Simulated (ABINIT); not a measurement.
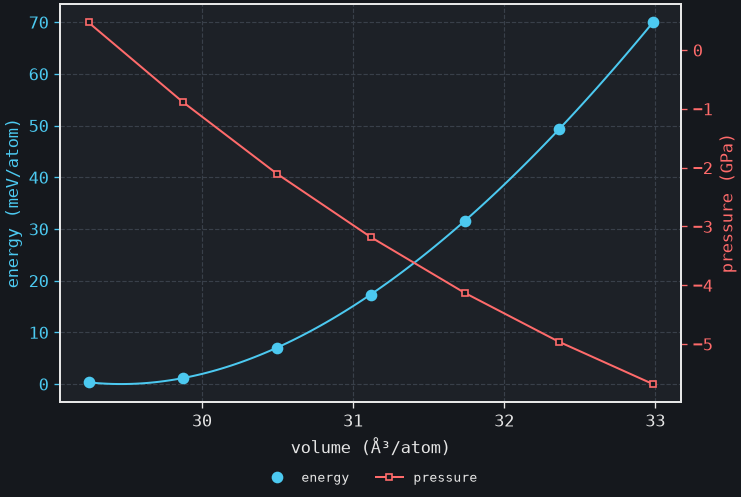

The figure shows the energy and pressure against volume for Bi, space group Im-3m (No. 229).

Cell as given: a = 3.432 Å, b = 3.432 Å, c = 3.432 Å, α = 109.47°, β = 109.47°, γ = 109.47°; 1 atom.

Method: plane-wave DFT, no spin polarisation; energies at scaled volumes of the given cell, shape and fractions fixed, counted from the fit's minimum, third-order Birch-Murnaghan fit (ABINIT 10.8.3). Level: LDA.

- k mesh: 9×9×9
- occupations: Fermi–Dirac
- smearing width: 0.05 eV
- potentials: JTH PAW LDA v2.0 sp
- wave cutoff: 408.2 eV
- program settings: ecut fine grid 816.342 eV

What equilibrium volume and bulk modulus follow from the curve?

Answer. A third-order Birch–Murnaghan fit gives V0 = 29.46 Å³/atom, B0 = 66.9 GPa and B′ = 5.0.

What does the pressure do across the range?

Answer. It falls from 0.47 GPa at volume 29.25 Å³/atom to −5.68 GPa at 32.98 Å³/atom, and changes sign near 29.47 Å³/atom.

Note: pressures at fixed basis lie under the slope of the energies; spin-orbit coupling left out, heavy elements.

Timing: the LDA equation of state behind this took 21 s of wall time on one thread of Arm Neoverse V1. The command was `abinit run.abi > log 2>&1`. The host was shared with other jobs, which can slow a run.
